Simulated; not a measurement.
# HSE06/aug-cc-pVTZ run of CO (SMILES [C-]#[O+])

Aim: the vertical ionisation energy of CO at HSE06/aug-cc-pVTZ, from 2 runs. 

The results are computed with an electronic-structure code.

38 further runs of the same task are left out: 38 set aside as unsound or not needed.

**Experimental background.**

From NIST CCCBDB, for the gas: vertical ionisation energy 14.01 eV.

The runs below are set against these values where they give the same quantity.

## Step 1: Starting point

CO has 2 atoms, charge 0, and is taken as a singlet. SMILES: `[C-]#[O+]`. Geometry: relaxed at PBE0-D4/def2-TZVP.

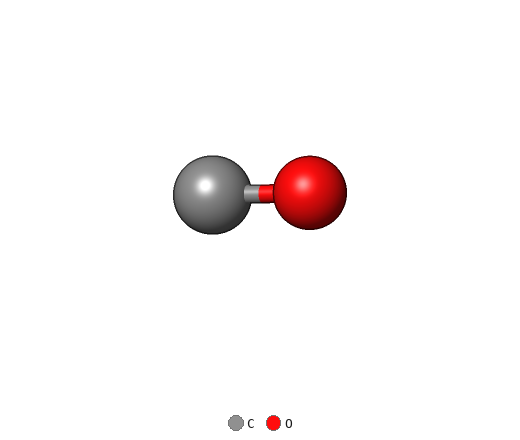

Viewed from a chosen angle; carbon grey, oxygen red.

## Step 2: The energy at HSE06/aug-cc-pVTZ

The input, input.yaml:

```yaml
crystal:
  periodic: [false, false, false]
  atoms:
    - {symbol: C, position_ang: [0.479900, -0.155100, 0.247200]}
    - {symbol: O, position_ang: [-0.479900, 0.155100, -0.247200]}
basis:
  gaussian:
    orbitals: aug-cc-pVTZ
output: {orbitals: {seedname: orbitals}}
accuracy: high
hamiltonian:
  xc: hse06
```

Launch:

```console
$ dft run input.yaml --threads 1 --pin off --max-ram 3480MiB --events-out events.jsonl --progress --plain --runs-dir runs
```

The log of the run:

```text
Warning: RAYON_NUM_THREADS=1 ignored (pool sized by the plan → 1); use --threads N
Functional definition: HSE06
  name "HSE06"
  parameter a = 0.25
  parameter omega = 0.11/bohr
  exchange = pbe_x - a*pbe_x_sr(omega) + a*exact_x_sr(omega)
  correlation = pbe_c
1246 factors; integrals over basis functions are off by at most 3.0e-9 eV
85 factors; integrals over basis functions are off by at most 1.1e-9 eV
mean field evaluation 1: about -3079.1782 eV, gradient 3.4e1 eV
mean field evaluation 2: about -3074.9170 eV, gradient 6.0e1 eV
mean field evaluation 4: about -3080.9198 eV, gradient 7.4e-1 eV
mean field evaluation 8: about -3080.9210 eV, gradient 1.5e-2 eV
mean field evaluation 16: about -3080.9210 eV, gradient 1.6e-7 eV
mean field -3080.92104024 eV, -113.2217599054 hartree, gradient 6.3e-9 eV, S^2 0.000000; 0 other end points of the search recorded, 0 dependent functions left out
reference -3080.92104372 eV, -113.2217600334 hartree; 7, 7 occupied and 85, 85 virtual orbitals, 1246 factors
Total energy: -3080.92104372 eV, -113.2217600334 hartree
```

It took 2 s on 1 thread of Arm Neoverse V2, shared host; peak memory 0.16 GiB.

## Step 3: The doublet cation, same level

The input, input.yaml:

```yaml
crystal:
  periodic: [false, false, false]
  atoms:
    - {symbol: C, position_ang: [0.479900, -0.155100, 0.247200]}
    - {symbol: O, position_ang: [-0.479900, 0.155100, -0.247200]}
basis:
  gaussian: {orbitals: aug-cc-pVTZ}
total_charge: 1
magnetization: {spin_polarized: true, initial_magnetization: 1}
hamiltonian: {xc: hse06}
accuracy: high
output: {orbitals: {seedname: orbitals}}
```

Launch:

```console
$ dft run input.yaml --threads 1 --pin off --max-ram 3480MiB --events-out events.jsonl --progress --plain --runs-dir runs
```

The log of the run:

```text
Warning: RAYON_NUM_THREADS=1 ignored (pool sized by the plan → 1); use --threads N
Functional definition: HSE06
  name "HSE06"
  parameter a = 0.25
  parameter omega = 0.11/bohr
  exchange = pbe_x - a*pbe_x_sr(omega) + a*exact_x_sr(omega)
  correlation = pbe_c
1246 factors; integrals over basis functions are off by at most 3.0e-9 eV
85 factors; integrals over basis functions are off by at most 1.1e-9 eV
mean field evaluation 1: about -3052.1683 eV, gradient 6.8e1 eV
mean field evaluation 2: about -2949.8064 eV, gradient 1.5e2 eV
mean field evaluation 4: about -3066.8703 eV, gradient 3.8e0 eV
mean field evaluation 8: about -3066.9306 eV, gradient 1.5e-1 eV
mean field evaluation 16: about -3066.9316 eV, gradient 3.1e-5 eV
mean field -3066.93158235 eV, -112.7076568103 hartree, gradient 1.9e-8 eV, S^2 0.773580; 0 other end points of the search recorded, 0 dependent functions left out
reference -3066.93158486 eV, -112.7076569026 hartree; 7, 6 occupied and 85, 86 virtual orbitals, 1246 factors
Total energy: -3066.93158486 eV, -112.7076569026 hartree
```

It took 3.6 s on 1 thread of Arm Neoverse V2, shared host; peak memory 0.2 GiB.

## Step 4: What came out

At HSE06/aug-cc-pVTZ:

```
                                          quantity          value
                          singlet CO: total energy  -113.22176 Eh
                           singlet CO: HOMO energy      -10.32 eV
                           singlet CO: LUMO energy       -1.11 eV
                         singlet CO: HOMO–LUMO gap        9.20 eV
                      doublet cation: total energy  -112.70766 Eh
doublet cation: HOMO energy (highest over α and β)      -23.26 eV
 doublet cation: LUMO energy (lowest over α and β)      -17.36 eV
                              doublet cation: ⟨S²⟩          0.774
vertical ionisation energy (to the doublet cation)      13.989 eV
```

The vertical ionisation energy comes to 13.99 eV (323 kcal/mol). The negative HOMO energy of the first species, 10.32 eV, lies 3.67 eV below that difference. The measured vertical value is 14.01 eV (NIST CCCBDB): this level is 0.02 eV (0.1 %) too low.
